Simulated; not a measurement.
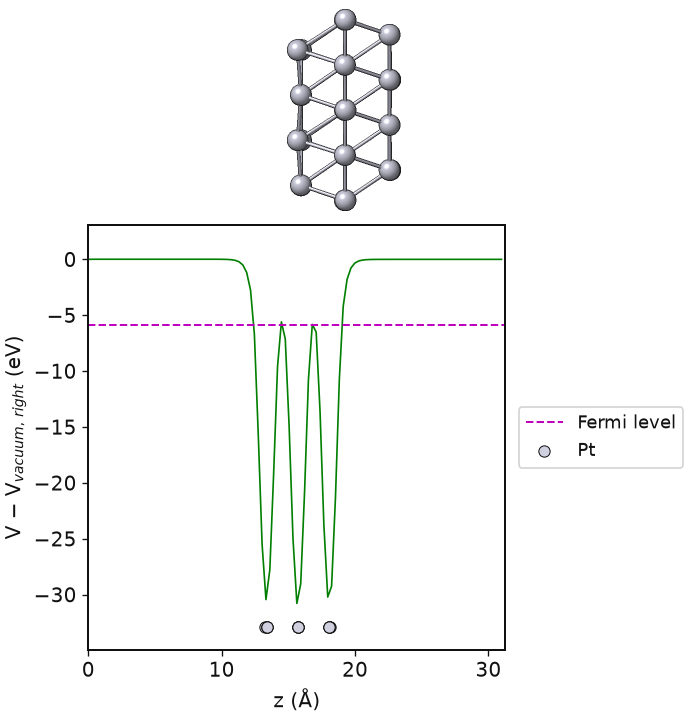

Plane-averaged electrostatic potential energy of an electron across the slab; circles at the bottom mark the heights of the atoms. The structure is drawn too.

Structure: Pt (slab), 12 atoms in the cell; a = 5.47 Å, b = 5.47 Å, c = 31.27 Å, α = 90.00°, β = 90.00°, γ = 120.00°.

Computed with an electronic-structure code: DFT PBE+D3(BJ), scalar-relativistic, plane waves, PAW, no spin polarisation, 9×9×1 k mesh, 420 eV cutoff, Gaussian smearing of 0.1 eV.

What is the work function?

Answer. The work function is 5.88 eV, the same on both faces. The two vacuum levels agree, so the slab has no net dipole along its normal.

How thick are slab and vacuum?

Answer. The outermost atoms are 4.9 Å apart, which leaves 26.4 Å of vacuum in a cell 31.3 Å high.

The atoms aren't at rest in this cell (largest force 0.4 eV/Å), so the relaxed material can differ. Spin-orbit coupling is left out, which matters for Pt.

Run time: the PBE+D3(BJ) single point behind this (12 atoms in its input) took 35 s of wall time on 8 threads of AMD EPYC 9R45 (Zen 5), with a peak memory of 5.5 GiB. The host was shared, so the time is rough. The program was a development build.
